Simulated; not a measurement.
# The band structure of AlP, by element

AlP (space group F4̄3m, No. 216), a = 5.451 Å. Calculated with the PBE functional (a plane-wave cutoff of 420 eV and 10 × 10 × 10 k-points). The size of the dots shows how much of each state lies on each element, as shares of the weight projected on atoms.

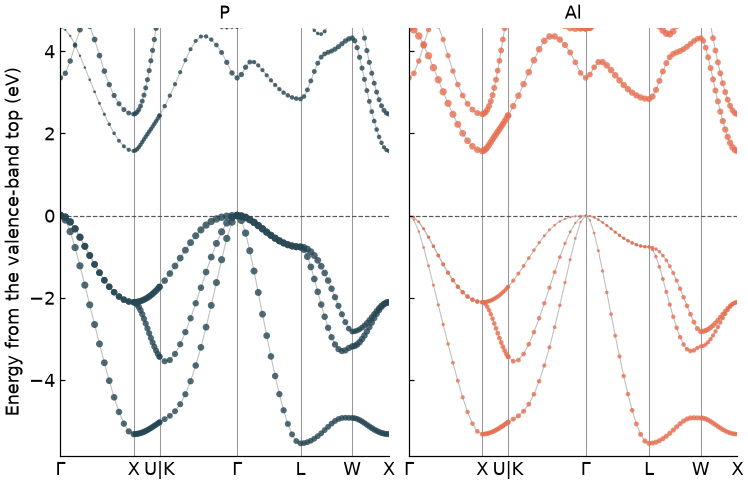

At the valence-band top, at Γ, 93 % of the weight lies on P and 7 % on Al. At the conduction-band bottom, at X, 70 % of the weight lies on Al and 30 % on P. On the lines shown, the highest filled state is at Γ, the lowest empty one at X. That makes an indirect gap of 1.57 eV. Vertical transitions start at 3.35 eV, at Γ. Gaps from PBE tend to fall short of measured ones, often by a third or more.

Measured cost: 2.3 s on 4 threads of Intel Xeon Platinum 8581C at 2.10GHz (Emerald Rapids), shared host (SCF, bands and DOS, PBE, AlP, 2 atoms, k-mesh 10×10×10, cutoff 420 eV, dense mesh 16×16×16).
